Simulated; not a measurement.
# Match the bands to the compounds

MoS₂, MoSe₂ and MoTe₂ in single layers of one structure, each from a PBE calculation with spin–orbit coupling by the program. They differ in one element alone, S, Se and Te, which stand in one column of the periodic table. Each panel has its zero at its own valence-band top.

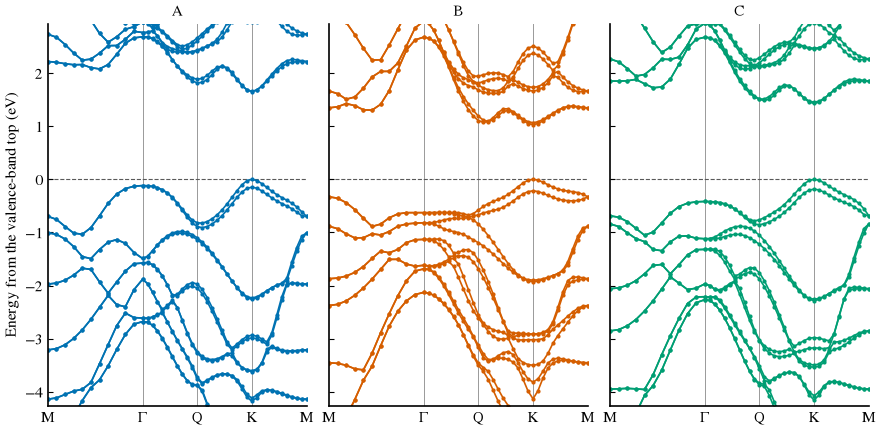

**Which panel shows which compound? The gap falls down the column in these runs.**

A is MoS₂, B is MoTe₂ and C is MoSe₂.

| compound | a (Å) | gap on the path (eV) | kind | valence top | conduction bottom |
| --- | --- | --- | --- | --- | --- |
| MoS₂ | 3.17 | 1.65 | direct | K | K |
| MoSe₂ | 3.29 | 1.43 | direct | K | K |
| MoTe₂ | 3.52 | 1.03 | direct | K | K |

All three gaps are direct on this path. Spin–orbit coupling is included.

What the underlying runs cost (3 atoms, k-mesh 12×12×1, cutoff 420 eV), on shared hosts:

| run | level | formula | hardware | wall time |
| --- | --- | --- | --- | --- |
| SCF and bands | PBE, spin-orbit | MoS2 | 4 threads of Intel Xeon at 2.50GHz (Skylake/Cascade Lake) | 22 s |
| SCF and bands | PBE+D3(BJ), spin-orbit | MoSe2 | 4 threads of Arm Neoverse V1 | 43 s |
| SCF, fields at the nuclei and bands | PBE, spin-orbit | Te2Mo | 4 threads of Arm Neoverse V1 | 34 s |
